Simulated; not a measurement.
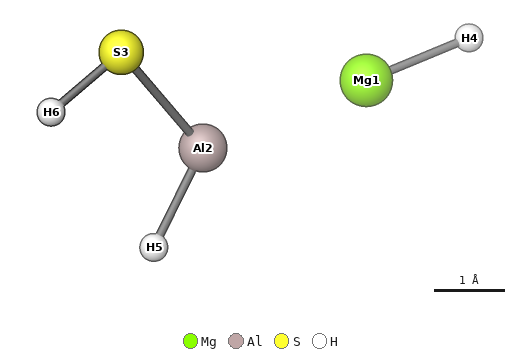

Figure 1. The structure (ball-and-stick view, seen at a tilt; atoms are numbered from 1 in the order of the input). Sticks mark near contacts. Bond lengths as drawn: Al–H 1.60 Å, Al–S 2.21 Å, H–Mg 1.71 Å and H–S 1.34 Å.

**AlMgH3S: single-point calculation**

The run: single-point calculation of AlMgH3S. Method and program: RHF-CCSD(T), frozen core/def2-TZVPP.

The geometry is a minimum found at another level. The geometry comes from this level: PBE0-D4/def2-TZVP.

### Input file
```yaml
crystal:
  periodic: [false, false, false]
  atoms:
    - {symbol: Mg, position_ang: [-1.895929, -0.512783, -1.149935]}
    - {symbol: Al, position_ang: [0.444459, 0.407036, -0.101857]}
    - {symbol: S, position_ang: [1.123159, -0.535639, 1.773737]}
    - {symbol: H, position_ang: [-3.365257, -1.091272, -1.809028]}
    - {symbol: H, position_ang: [1.448209, 1.540125, -0.613816]}
    - {symbol: H, position_ang: [2.245360, 0.192534, 1.900909]}
basis:
  gaussian: {orbitals: def2-TZVPP}
correlation: {method: ccsd_t}
```

Run on 2 threads of Arm Neoverse V1, 23 GiB of memory available, shared host.

Launch command:
```bash
dft run in.yaml --threads 2 --pin off --events-out ev --progress --plain --max-ram 4352MiB
```

### Output
```
Functional definition: HF
  name "HF"
  cite "Fock, Z. Phys. 61, 126 (1930) doi:10.1007/BF01340294"
  parent pbe
  exchange = exact_x
  correlation = 0
995 factors; integrals over basis functions are off by at most 1.0e-3 eV
mean field evaluation 1: about -22879.0000 eV, gradient 1.6e1 eV
mean field evaluation 2: about -22879.1046 eV, gradient 1.6e1 eV
mean field evaluation 4: about -22880.5459 eV, gradient 2.2e0 eV
mean field evaluation 8: about -22880.5797 eV, gradient 1.1e-1 eV
mean field evaluation 16: about -22880.2558 eV, gradient 6.5e0 eV
mean field -22880.57983574 eV, -840.8457999493 hartree, gradient 2.2e-6 eV, S^2 0.000000; 0 other end points of the search recorded, 0 dependent functions left out
11 core orbitals not correlated, not the lowest: weight in the atoms' cores, before any rotation towards them, 1.000 or more for the frozen orbitals, at most 0.000 for the correlated occupied ones
reference -22880.57983574 eV, -840.8457999493 hartree; 11, 11 occupied and 136, 136 virtual orbitals, 995 factors
second order -12.39976254 eV of doubles, -0.00000000 eV of singles
cycle   1  -13.30152820 eV  change   -9.0e-1 eV  update   8.2e-2
cycle   2  -13.67768272 eV  change   -3.8e-1 eV  update   2.8e-2
cycle   3  -13.70960044 eV  change   -3.2e-2 eV  update   1.0e-2
cycle   4  -13.70389885 eV  change    5.7e-3 eV  update   3.7e-3
cycle   5  -13.70338561 eV  change    5.1e-4 eV  update   1.4e-3
cycle   6  -13.70336910 eV  change    1.7e-5 eV  update   4.9e-4
cycle   7  -13.70332968 eV  change    3.9e-5 eV  update   1.9e-4
cycle   8  -13.70336485 eV  change   -3.5e-5 eV  update   8.1e-5
cycle   9  -13.70337617 eV  change   -1.1e-5 eV  update   2.7e-5
```

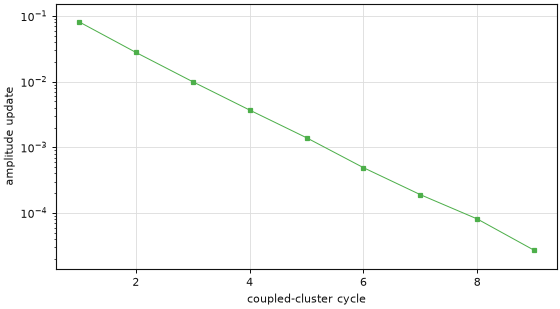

Figure 2. Convergence of the coupled-cluster equations: amplitude update against the coupled-cluster cycle. The residual falls at every step.

```
perturbative correction -0.40342224 eV, -0.0148254938 hartree
Total energy: -22894.68663415 eV, -841.3642152289 hartree
```

### Summary

| quantity | value |
| --- | --- |
| outcome | converged |
| total energy | −22894.6866 eV |
| mean-field energy | −22880.5798 eV |
| CCSD correlation | −13.7034 eV |
| (T) correction | −0.4034 eV |
| T1 diagnostic | 0.010 |
| SCF solution under orbital rotations | stable |
| wall time | 22 s (CPU time 42 s) |
| peak memory | 1.1 GiB |
